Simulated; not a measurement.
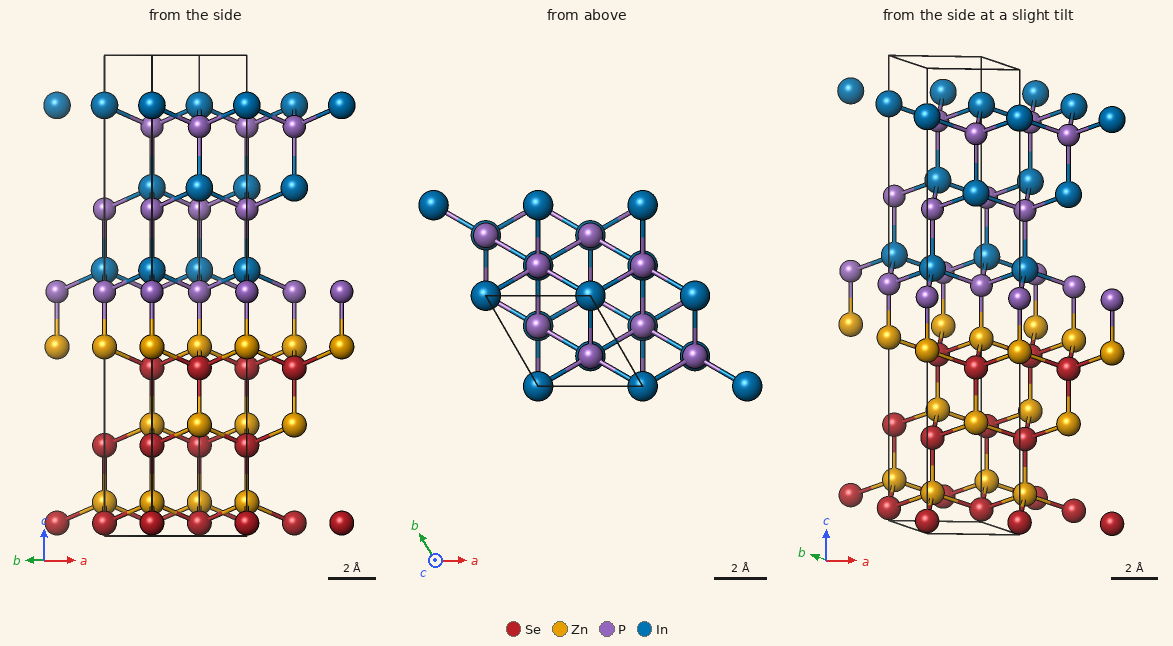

A ball-and-stick picture of a periodic stack of two materials, seen from the side, from above and from the side at a slight tilt; the box is the simulation cell in a reduced setting, and 2×2 cells are drawn in the plane (a layer on the cell's face shows at both ends).

Q: What does the stack consist of?

A: ZnSe (1 1 1) (F-43m, 6 atoms) and InP (1 1 1) (F-43m, 6 atoms).

Q: Give the in-plane cell and the period of the stack.

A: The in-plane vectors are 4.05 and 4.05 Å long, those of ZnSe, to which InP is strained; the stack repeats after 20.5 Å.

The atoms and the stacking vector were relaxed with DFT PBE, scalar-relativistic, plane waves, PAW, the in-plane cell held. The two parents, named as they started, are listed structures, not always the stable forms, and thin layers can change their stacking on relaxation.

Cost: the PBE cell relaxation behind this (12 atoms in its input) took 5.6 min of wall time on one thread of AMD EPYC 9R45 (Zen 5), with a peak memory of 1.2 GiB. The host was shared with other jobs. The program was a development build.
